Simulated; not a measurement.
# NaC: states at the band edges and the Seebeck coefficient

NaC (space group Immm, No. 71); a = 4.174 Å, b = 5.431 Å and c = 6.371 Å. The bands were computed in the unnamed code with PBE on 12 × 12 × 12 k-points. Transport follows from them with one relaxation time τ for all states and with bands that stay as they are when carriers are added. The cell was relaxed with the same functional.

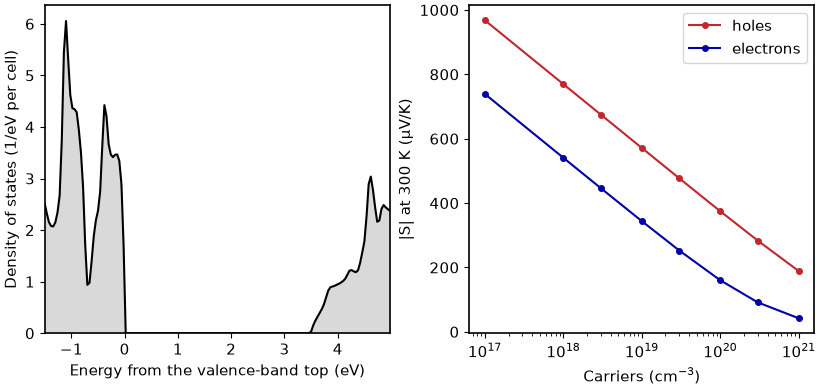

The computed gap is 3.50 eV; gaps from PBE are as a rule too small. Within 0.3 eV of the edges of the gap the cell has 0.96 states below and 0.12 above, both spins counted. Where an edge holds more states, the same number of carriers leaves the Fermi level further out of the band, so |S| is larger for holes: 375 against 160 µV/K for electrons at 10²⁰ cm⁻³.

Measured cost of this study's runs, whether or not they are used above (unnamed code, PBE, NaC, 4 atoms, cutoff 420 eV), all on 2 threads of Arm Neoverse V2, shared host:

| run | k-mesh | dense mesh | runs | wall time |
| --- | --- | --- | --- | --- |
| SCF | 6×6×6 | – | 1 | 1.1 s |
| cell relaxation | 6×6×6 | – | 1 | 6.4 s |
| cell relaxation | 8×8×8 | – | 2 | 8.7 to 10 s each |
| SCF, dense-mesh levels and bands, from a saved state | 8×8×8 | 12×12×12 | 1 | 8.3 s |
| SCF and states at listed k-points, from a saved state | 8×8×8 | – | 1 | 5.6 s |
